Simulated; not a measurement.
# C5H8O3Zn: one molecule under many settings

Aim: run C5H8O3Zn under a spread of inputs, and see what each costs and gives.

Method: the settings change from run to run; program: unnamed code, Gaussian basis.

1 further run of the same task is left out (it didn't finish).

## Step 1: The geometry

An earlier PBE0-D4 in a triple-zeta def2 set relaxation fixed the geometry.

17 atoms, charge 0, spin multiplicity 1.

Atoms are counted from 1 here; the program's logs count them from 0.

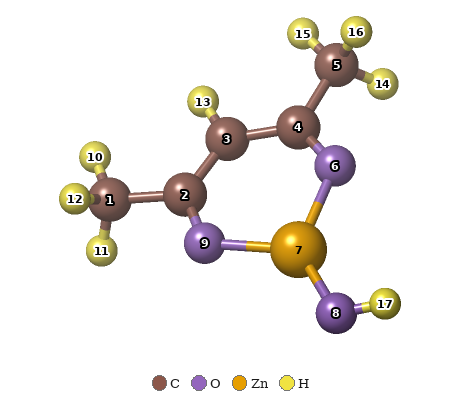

The structure; carbon brown, oxygen purple, zinc amber, hydrogen yellow; atoms are numbered from 1 in the order of the file.

## Step 2: r2SCAN0/aug-pcseg-2

This run has charge +1, multiplicity 2, restricted open-shell orbitals, coordinates scaled by 1.12, relativity set to none, high accuracy.

The input, in.yaml:

```yaml
crystal:
  periodic: [false, false, false]
  atoms:
    - {symbol: C, position_ang: [-0.557960, 2.952215, -0.679750]}
    - {symbol: C, position_ang: [-0.555047, 1.339531, -0.220806]}
    - {symbol: C, position_ang: [0.762594, 0.504937, -0.363189]}
    - {symbol: C, position_ang: [0.934004, -1.004719, 0.016775]}
    - {symbol: C, position_ang: [2.424460, -1.740989, -0.204787]}
    - {symbol: O, position_ang: [-0.081955, -1.845435, 0.549403]}
    - {symbol: Zn, position_ang: [-2.109593, -1.173754, 0.944184]}
    - {symbol: O, position_ang: [-3.754419, -2.074687, 1.675796]}
    - {symbol: O, position_ang: [-1.795562, 0.852721, 0.275825]}
    - {symbol: H, position_ang: [0.526047, 3.324005, -1.095785]}
    - {symbol: H, position_ang: [-1.407591, 3.118335, -1.544618]}
    - {symbol: H, position_ang: [-0.886328, 3.638163, 0.278936]}
    - {symbol: H, position_ang: [1.733264, 1.076666, -0.805972]}
    - {symbol: H, position_ang: [2.289338, -2.694650, -0.959710]}
    - {symbol: H, position_ang: [3.262020, -0.979172, -0.657100]}
    - {symbol: H, position_ang: [2.812357, -2.186164, 0.867004]}
    - {symbol: H, position_ang: [-3.595621, -3.106990, 1.923784]}
basis:
  gaussian: {orbitals: aug-pcseg-2}
total_charge: 1
magnetization: {spin_polarized: false, initial_magnetization: 1}
hamiltonian: {xc: {name: r2SCAN0}, pseudopotentials: {relativity: none}}
accuracy: high
output: {forces: true}
```

Launch:

```
$ dft run in.yaml --threads 4 --pin off --events-out ev --progress --plain --max-ram 66560MiB --backend cuda --devices 0, --max-vram 37GiB
```

The log of the run, shortened:

```text
Functional definition: r2SCAN0
  name "r2SCAN0"
  cite "Bursch, Neugebauer, Ehlert & Grimme, J. Chem. Phys. 156, 134105 (2022) doi:10.1063/5.0086040"
  cite "Furness, Kaplan, Ning, Perdew & Sun, J. Phys. Chem. Lett. 11, 8208 (2020) doi:10.1021/acs.jpclett.0c02405"
  cite "Furness, Kaplan, Ning, Perdew & Sun, J. Phys. Chem. Lett. 11, 9248 (2020) doi:10.1021/acs.jpclett.0c03077"
  parent r2scan
[...]
9806 factors; integrals over basis functions are off by at most 4.7e-9 eV
[...]
mean field -59859.62227898 eV, -2199.8005444433 hartree, gradient 2.9e-8 eV, S^2 0.750000; 6 other end points of the search recorded, 0 dependent functions left out
[...]
reference -59859.62228609 eV, -2199.8005447046 hartree; 46, 45 occupied and 587, 588 virtual orbitals, 9806 factors
Total energy: -59859.62228609 eV, -2199.8005447046 hartree
Atom 0 at    -0.557960     2.952215    -0.679750 Å, force    -0.113744    -0.122122     0.068215 eV/Å
Atom 1 at    -0.555047     1.339531    -0.220806 Å, force    -4.288676    -0.270877     1.313269 eV/Å
Atom 2 at     0.762594     0.504937    -0.363189 Å, force    -0.329099    -0.193427     0.148543 eV/Å
Atom 3 at     0.934004    -1.004719     0.016775 Å, force    -2.215616    -3.572741     1.654665 eV/Å
Atom 4 at     2.424460    -1.740989    -0.204787 Å, force    -0.154381    -0.038948     0.054507 eV/Å
Atom 5 at    -0.081955    -1.845435     0.549403 Å, force     4.529389     5.714451    -2.933501 eV/Å
Atom 6 at    -2.109593    -1.173754     0.944184 Å, force    -1.319683    -0.801967     0.608472 eV/Å
Atom 7 at    -3.754419    -2.074687     1.675796 Å, force     3.089565    -2.485397    -0.184912 eV/Å
Atom 8 at    -1.795562     0.852721     0.275825 Å, force     7.279989     1.204999    -2.443252 eV/Å
Atom 9 at     0.526047     3.324005    -1.095785 Å, force    -2.933314    -1.208947     1.183659 eV/Å
Atom 10 at    -1.407591     3.118335    -1.544618 Å, force     2.261268    -0.665198     2.365037 eV/Å
Atom 11 at    -0.886328     3.638163     0.278936 Å, force     0.874305    -2.048699    -2.488695 eV/Å
Atom 12 at     1.733264     1.076666    -0.805972 Å, force    -2.745698    -1.614839     1.251796 eV/Å
Atom 13 at     2.289338    -2.694650    -0.959710 Å, force     0.154121     2.641714     2.040199 eV/Å
Atom 14 at     3.262020    -0.979172    -0.657100 Å, force    -2.451566    -1.970141     1.251610 eV/Å
Atom 15 at     2.812357    -2.186164     0.867004 Å, force    -1.239012     1.288213    -2.824954 eV/Å
Atom 16 at    -3.595621    -3.106990     1.923784 Å, force    -0.397847     4.143925    -1.064659 eV/Å
Dipole moment:     1.846752     0.800663    -0.761737 e Å
```

It took 47 s on 1 × H100 (card shared with other runs) with 4 threads of AMD EPYC 7R13, shared host; peak host memory 2.9 GiB.

Largest force 7.860 eV/Å.

## Step 3: RPA/6-31G

Set apart from the defaults: charge -1, multiplicity 2, a grid of angular degree 23.

The input, in.yaml:

```yaml
crystal:
  periodic: [false, false, false]
  atoms:
    - {symbol: C, position_ang: [-0.498178, 2.635906, -0.606920]}
    - {symbol: C, position_ang: [-0.495577, 1.196010, -0.197149]}
    - {symbol: C, position_ang: [0.680888, 0.450837, -0.324276]}
    - {symbol: C, position_ang: [0.833933, -0.897071, 0.014978]}
    - {symbol: C, position_ang: [2.164696, -1.554455, -0.182846]}
    - {symbol: O, position_ang: [-0.073174, -1.647710, 0.490538]}
    - {symbol: Zn, position_ang: [-1.883565, -1.047995, 0.843021]}
    - {symbol: O, position_ang: [-3.352160, -1.852400, 1.496247]}
    - {symbol: O, position_ang: [-1.603180, 0.761358, 0.246272]}
    - {symbol: H, position_ang: [0.469685, 2.967862, -0.978379]}
    - {symbol: H, position_ang: [-1.256778, 2.784228, -1.379123]}
    - {symbol: H, position_ang: [-0.791364, 3.248360, 0.249050]}
    - {symbol: H, position_ang: [1.547557, 0.961309, -0.719618]}
    - {symbol: H, position_ang: [2.044052, -2.405937, -0.856884]}
    - {symbol: H, position_ang: [2.912518, -0.874261, -0.586697]}
    - {symbol: H, position_ang: [2.511033, -1.951932, 0.774111]}
    - {symbol: H, position_ang: [-3.210376, -2.774099, 1.717665]}
basis:
  gaussian: {orbitals: 6-31G, final_grid: {core_spheres: 8, valence_spheres: 7, degree: 23}}
total_charge: -1
magnetization: {spin_polarized: true, initial_magnetization: 1}
hamiltonian: {xc: {name: HF}}
correlation: {method: rpa}
```

Launch:

```
$ dft run in.yaml --threads 4 --pin off --events-out ev --progress --plain --max-ram 66560MiB --backend cpu
```

The log of the run:

```text
Functional definition: HF
  name "HF"
  cite "Fock, Z. Phys. 61, 126 (1930) doi:10.1007/BF01340294"
  parent pbe
  exchange = exact_x
  correlation = 0
1408 factors; integrals over basis functions are off by at most 3.3e-4 eV
mean field evaluation 1: about -59746.5421 eV, gradient 3.7e1 eV
mean field evaluation 2: about -59746.5691 eV, gradient 3.7e1 eV
mean field evaluation 4: about -59753.4982 eV, gradient 3.8e0 eV
mean field evaluation 8: about -59753.6473 eV, gradient 1.5e-1 eV
mean field evaluation 16: about -59753.6486 eV, gradient 1.4e-2 eV
mean field evaluation 32: about -59755.5657 eV, gradient 2.0e-6 eV
mean field -59755.56565689 eV, -2195.9765341137 hartree, gradient 6.9e-6 eV, S^2 0.923825; 2 other end points of the search recorded, 0 dependent functions left out
13 core orbitals not correlated: weight in the atoms' cores, before any rotation towards them, 1.000 or more for the frozen orbitals, at most 0.000 for the correlated occupied ones
reference -59755.56565689 eV, -2195.9765341137 hartree; 34, 33 occupied and 70, 71 virtual orbitals, 1408 factors
Total energy: -59785.07536487 eV, -2197.0609958794 hartree
```

Run time: 6 s. Hardware: 4 threads of AMD EPYC 7R13, shared host; peak memory 0.49 GiB.

⟨S²⟩ 0.924. The spin excess of 0.17 shows a contaminated determinant.

## Step 4: PBE-QIDH/aug-pcseg-2

Options: multiplicity 3, the search for lower states set to full.

in.yaml, as its differences from that of step 3:

```diff
@@ -21,6 +21,6 @@
 basis:
-  gaussian: {orbitals: 6-31G, final_grid: {core_spheres: 8, valence_spheres: 7, degree: 23}}
-total_charge: -1
-magnetization: {spin_polarized: true, initial_magnetization: 1}
-hamiltonian: {xc: {name: HF}}
-correlation: {method: rpa}
+  gaussian: {orbitals: aug-pcseg-2}
+magnetization: {spin_polarized: true, initial_magnetization: 2}
+hamiltonian: {xc: {name: PBE-QIDH}}
+scf: {lower_state_search: full}
+output: {forces: true}
```

Launch:

```
$ dft run in.yaml --threads 4 --pin off --events-out ev --progress --plain --max-ram 66560MiB --backend cuda --devices 0, --max-vram 37GiB
```

The log of the run, shortened:

```text
Functional definition: PBE-QIDH
  name "PBE-QIDH"
  cite "Brémond, Sancho-García, Pérez-Jiménez & Adamo, J. Chem. Phys. 141, 031101 (2014) doi:10.1063/1.4890314"
  cite "Perdew, Burke & Ernzerhof, Phys. Rev. Lett. 77, 3865 (1996) doi:10.1103/PhysRevLett.77.3865"
[...]
4018 factors; integrals over basis functions are off by at most 9.1e-4 eV
[...]
mean field -59831.56792533 eV, -2198.7695659624 hartree, gradient 8.9e-6 eV, S^2 2.017827; 4 other end points of the search recorded, 0 dependent functions left out
13 core orbitals not correlated: weight in the atoms' cores, before any rotation towards them, 1.000 or more for the frozen orbitals, at most 0.000 for the correlated occupied ones
reference -59831.56795375 eV, -2198.7695670069 hartree; 34, 32 occupied and 586, 588 virtual orbitals, 4018 factors
second order -67.22558963 eV of doubles, -0.00000000 eV of singles
[...]
Atom 7 at    -3.352160    -1.852400     1.496247 Å, force     0.274663    -0.223917    -0.015407 eV/Å
Atom 8 at    -1.603180     0.761358     0.246272 Å, force    -0.932796    -0.954347     0.540725 eV/Å
Atom 9 at     0.469685     2.967862    -0.978379 Å, force    -0.148391     0.007524     0.040478 eV/Å
Atom 10 at    -1.256778     2.784228    -1.379123 Å, force     0.134789     0.085185     0.054847 eV/Å
Atom 11 at    -0.791364     3.248360     0.249050 Å, force     0.077722     0.026868    -0.147972 eV/Å
Atom 12 at     1.547557     0.961309    -0.719618 Å, force    -0.094929    -0.054375     0.043029 eV/Å
Atom 13 at     2.044052    -2.405937    -0.856884 Å, force     0.129918     0.091404     0.054173 eV/Å
Atom 14 at     2.912518    -0.874261    -0.586697 Å, force    -0.061207    -0.131185     0.054556 eV/Å
Atom 15 at     2.511033    -1.951932     0.774111 Å, force     0.071019     0.037541    -0.146752 eV/Å
Atom 16 at    -3.210376    -2.774099     1.717665 Å, force    -0.080718     0.315712    -0.066499 eV/Å
Dipole moment:     0.974826     0.298170    -0.366417 e Å
```

Run time: 42 s. Hardware: 1 × H100 (card shared with other runs) with 4 threads of AMD EPYC 7R13, shared host; peak host memory 9.2 GiB.

Largest force 2.516 eV/Å, dipole 5.20 D, ⟨S²⟩ 2.018.

## Step 5: revPBE/cc-pVTZ-DK

Options: a grid of angular degree 23, finite nuclei, D4 dispersion.

in.yaml, as its differences from that of step 4:

```diff
@@ -21,6 +21,4 @@
 basis:
-  gaussian: {orbitals: aug-pcseg-2}
-magnetization: {spin_polarized: true, initial_magnetization: 2}
-hamiltonian: {xc: {name: PBE-QIDH}}
-scf: {lower_state_search: full}
+  gaussian: {orbitals: cc-pVTZ-DK, final_grid: {core_spheres: 8, valence_spheres: 7, degree: 23}, nuclear_model: gaussian}
+hamiltonian: {xc: {name: revPBE}, dispersion: d4}
 output: {forces: true}
```

Launched as before.

The log of the run, shortened:

```text
Functional definition: revPBE
  name "revPBE"
  cite "Zhang & Yang, Phys. Rev. Lett. 80, 890 (1998) doi:10.1103/PhysRevLett.80.890"
  cite "Perdew, Burke & Ernzerhof, Phys. Rev. Lett. 77, 3865 (1996) doi:10.1103/PhysRevLett.77.3865"
[...]
2326 factors; their error is unknown
[...]
mean field -60332.40297960 eV, -2217.1749147286 hartree, gradient 5.0e-5 eV, S^2 0.000000; 0 other end points of the search recorded, 0 dependent functions left out
[...]
reference -60332.40305266 eV, -2217.1749174137 hartree; 46, 46 occupied and 374, 374 virtual orbitals, 2326 factors
Total energy: -60333.74716173 eV, -2217.2243125110 hartree
Relativity: scalar
Atom 0 at    -0.498178     2.635906    -0.606920 Å, force     0.003012     0.143097    -0.040744 eV/Å
Atom 1 at    -0.495577     1.196010    -0.197149 Å, force     0.647813     0.215781    -0.248553 eV/Å
[...]
Atom 7 at    -3.352160    -1.852400     1.496247 Å, force    -0.283828     0.556755    -0.076358 eV/Å
Atom 8 at    -1.603180     0.761358     0.246272 Å, force    -1.084240    -0.188181     0.366649 eV/Å
Atom 9 at     0.469685     2.967862    -0.978379 Å, force     0.195131     0.083933    -0.079747 eV/Å
Atom 10 at    -1.256778     2.784228    -1.379123 Å, force    -0.157835     0.075558    -0.174891 eV/Å
Atom 11 at    -0.791364     3.248360     0.249050 Å, force    -0.059747     0.173236     0.165895 eV/Å
Atom 12 at     1.547557     0.961309    -0.719618 Å, force     0.194752     0.116696    -0.089555 eV/Å
Atom 13 at     2.044052    -2.405937    -0.856884 Å, force     0.015393    -0.197002    -0.147584 eV/Å
Atom 14 at     2.912518    -0.874261    -0.586697 Å, force     0.166041     0.131213    -0.084159 eV/Å
Atom 15 at     2.511033    -1.951932     0.774111 Å, force     0.113916    -0.101546     0.194625 eV/Å
Atom 16 at    -3.210376    -2.774099     1.717665 Å, force     0.172201    -0.522048     0.098923 eV/Å
Dipole moment:     0.789597     0.195522    -0.284058 e Å
```

Run time: 3.9 s. Hardware: 1 × H100 (card shared with other runs) with 4 threads of AMD EPYC 7R13, shared host; peak host memory 0.92 GiB.

Largest force 1.160 eV/Å, dipole 4.14 D.

## Step 6: r2SCAN50/def2-TZVPP

Options: unrestricted orbitals, finite nuclei, D3(BJ) with three-body dispersion.

in.yaml, as its differences from that of step 5:

```diff
@@ -21,4 +21,5 @@
 basis:
-  gaussian: {orbitals: cc-pVTZ-DK, final_grid: {core_spheres: 8, valence_spheres: 7, degree: 23}, nuclear_model: gaussian}
-hamiltonian: {xc: {name: revPBE}, dispersion: d4}
+  gaussian: {orbitals: def2-TZVPP, nuclear_model: gaussian}
+magnetization: {spin_polarized: true, initial_magnetization: 0}
+hamiltonian: {xc: {name: r2SCAN50}, dispersion: d3bjatm}
 output: {forces: true}
```

Same command.

The log of the run, shortened:

```text
Functional definition: r2SCAN50
  name "r2SCAN50"
  cite "Bursch, Neugebauer, Ehlert & Grimme, J. Chem. Phys. 156, 134105 (2022) doi:10.1063/5.0086040"
  cite "Furness, Kaplan, Ning, Perdew & Sun, J. Phys. Chem. Lett. 11, 8208 (2020) doi:10.1021/acs.jpclett.0c02405"
  cite "Furness, Kaplan, Ning, Perdew & Sun, J. Phys. Chem. Lett. 11, 9248 (2020) doi:10.1021/acs.jpclett.0c03077"
  parent r2scan
[...]
2748 factors; their error is unknown
[...]
mean field -59871.53659737 eV, -2200.2383875683 hartree, gradient 2.9e-5 eV, S^2 0.000000; 0 other end points of the search recorded, 0 dependent functions left out
[...]
reference -59871.53661063 eV, -2200.2383880556 hartree; 46, 46 occupied and 378, 378 virtual orbitals, 2748 factors
Total energy: -59871.69381557 eV, -2200.2441652306 hartree
Atom 0 at    -0.498178     2.635906    -0.606920 Å, force     0.005616     0.064574    -0.018872 eV/Å
[...]
Atom 7 at    -3.352160    -1.852400     1.496247 Å, force     0.427606    -0.651675     0.062191 eV/Å
Atom 8 at    -1.603180     0.761358     0.246272 Å, force     0.871941     0.072880    -0.272139 eV/Å
Atom 9 at     0.469685     2.967862    -0.978379 Å, force    -0.302520    -0.119046     0.120413 eV/Å
Atom 10 at    -1.256778     2.784228    -1.379123 Å, force     0.228992    -0.079796     0.245598 eV/Å
Atom 11 at    -0.791364     3.248360     0.249050 Å, force     0.087635    -0.220699    -0.250919 eV/Å
Atom 12 at     1.547557     0.961309    -0.719618 Å, force    -0.297837    -0.174581     0.135504 eV/Å
Atom 13 at     2.044052    -2.405937    -0.856884 Å, force     0.004071     0.273318     0.210837 eV/Å
Atom 14 at     2.912518    -0.874261    -0.586697 Å, force    -0.249118    -0.205650     0.128616 eV/Å
Atom 15 at     2.511033    -1.951932     0.774111 Å, force    -0.137403     0.135083    -0.285678 eV/Å
Atom 16 at    -3.210376    -2.774099     1.717665 Å, force    -0.180284     0.730751    -0.155893 eV/Å
Dipole moment:     0.958267     0.266518    -0.352922 e Å
```

Run time: 4.5 s. Hardware: 1 × H100 (card shared with other runs) with 4 threads of AMD EPYC 7R13, shared host; peak host memory 1.2 GiB.

Largest force 0.916 eV/Å, dipole 5.07 D, ⟨S²⟩ 0.000.

## Step 7: r2SCANh/x2c-TZVPPall

This run has charge +1, multiplicity 2, restricted open-shell orbitals, density fitting with def2-universal-jkfit, finite nuclei, D3(BJ) with three-body dispersion.

in.yaml, as its differences from that of step 6:

```diff
@@ -21,5 +21,5 @@
 basis:
-  gaussian: {orbitals: def2-TZVPP, nuclear_model: gaussian}
-magnetization: {spin_polarized: true, initial_magnetization: 0}
-hamiltonian: {xc: {name: r2SCAN50}, dispersion: d3bjatm}
-output: {forces: true}
+  gaussian: {orbitals: x2c-TZVPPall, fitting: {mean_field: def2-universal-jkfit}, nuclear_model: gaussian}
+total_charge: 1
+magnetization: {spin_polarized: false, initial_magnetization: 1}
+hamiltonian: {xc: {name: r2SCANh}, dispersion: d3bjatm}
```

Same command.

The log of the run, shortened:

```text
Functional definition: r2SCANh
  name "r2SCANh"
  cite "Bursch, Neugebauer, Ehlert & Grimme, J. Chem. Phys. 156, 134105 (2022) doi:10.1063/5.0086040"
  cite "Furness, Kaplan, Ning, Perdew & Sun, J. Phys. Chem. Lett. 11, 8208 (2020) doi:10.1021/acs.jpclett.0c02405"
  cite "Furness, Kaplan, Ning, Perdew & Sun, J. Phys. Chem. Lett. 11, 9248 (2020) doi:10.1021/acs.jpclett.0c03077"
  parent r2scan
[...]
1014 factors; integrals over basis functions are off by at most 9.2e-1 eV
[...]
mean field -60321.93575805 eV, -2216.7902514316 hartree, gradient 1.7e-5 eV, S^2 0.750000; 6 other end points of the search recorded, 0 dependent functions left out
reference -60321.93577465 eV, -2216.7902520418 hartree; 46, 45 occupied and 378, 379 virtual orbitals, 1014 factors
Total energy: -60322.06587207 eV, -2216.7950330337 hartree
Relativity: scalar
```

Run time: 12 s. Hardware: 1 × H100 (card shared with other runs) with 4 threads of AMD EPYC 7R13, shared host; peak host memory 1.1 GiB.

## Step 8: B2PLYP/pcseg-2

Options: multiplicity 3, a grid of angular degree 11.

in.yaml, as its differences from that of step 7:

```diff
@@ -21,5 +21,5 @@
 basis:
-  gaussian: {orbitals: x2c-TZVPPall, fitting: {mean_field: def2-universal-jkfit}, nuclear_model: gaussian}
-total_charge: 1
-magnetization: {spin_polarized: false, initial_magnetization: 1}
-hamiltonian: {xc: {name: r2SCANh}, dispersion: d3bjatm}
+  gaussian: {orbitals: pcseg-2, final_grid: {core_spheres: 5, valence_spheres: 4, degree: 11}}
+magnetization: {spin_polarized: true, initial_magnetization: 2}
+hamiltonian: {xc: {name: B2PLYP}}
+output: {forces: true}
```

The command is unchanged.

The log of the run, shortened:

```text
Functional definition: B2PLYP
  name "B2PLYP"
  cite "Grimme, J. Chem. Phys. 124, 034108 (2006) doi:10.1063/1.2148954"
  cite "Becke, Phys. Rev. A 38, 3098 (1988) doi:10.1103/PhysRevA.38.3098"
  cite "Lee, Yang & Parr, Phys. Rev. B 37, 785 (1988) doi:10.1103/PhysRevB.37.785"
[...]
2541 factors; integrals over basis functions are off by at most 1.1e-3 eV
[...]
mean field -59846.25547798 eV, -2199.3093235669 hartree, gradient 5.8e-6 eV, S^2 2.013875; 2 other end points of the search recorded, 0 dependent functions left out
13 core orbitals not correlated: weight in the atoms' cores, before any rotation towards them, 1.000 or more for the frozen orbitals, at most 0.000 for the correlated occupied ones
reference -59846.25576963 eV, -2199.3093342849 hartree; 34, 32 occupied and 361, 363 virtual orbitals, 2541 factors
second order -70.85335136 eV of doubles, -0.00000000 eV of singles
[...]
Atom 7 at    -3.352160    -1.852400     1.496247 Å, force     0.140955     0.170634    -0.089449 eV/Å
Atom 8 at    -1.603180     0.761358     0.246272 Å, force    -1.526749    -0.994504     0.723540 eV/Å
Atom 9 at     0.469685     2.967862    -0.978379 Å, force    -0.097338     0.054260     0.012932 eV/Å
Atom 10 at    -1.256778     2.784228    -1.379123 Å, force     0.060603     0.151158    -0.025149 eV/Å
Atom 11 at    -0.791364     3.248360     0.249050 Å, force     0.045434     0.134011    -0.085093 eV/Å
Atom 12 at     1.547557     0.961309    -0.719618 Å, force    -0.042056    -0.002729     0.012692 eV/Å
Atom 13 at     2.044052    -2.405937    -0.856884 Å, force     0.171731    -0.015939    -0.011953 eV/Å
Atom 14 at     2.912518    -0.874261    -0.586697 Å, force     0.020193    -0.114402     0.027339 eV/Å
Atom 15 at     2.511033    -1.951932     0.774111 Å, force     0.157186    -0.027071    -0.065652 eV/Å
Atom 16 at    -3.210376    -2.774099     1.717665 Å, force    -0.067024    -0.101686     0.048405 eV/Å
Dipole moment:     0.935469     0.256882    -0.343300 e Å
```

Wall time 18 s (1 × H100 (card shared with other runs) with 4 threads of AMD EPYC 7R13, shared host); peak host memory 3.1 GiB.

Largest force 2.719 eV/Å, dipole 4.94 D, ⟨S²⟩ 2.014.

[end of part 1 of 2]
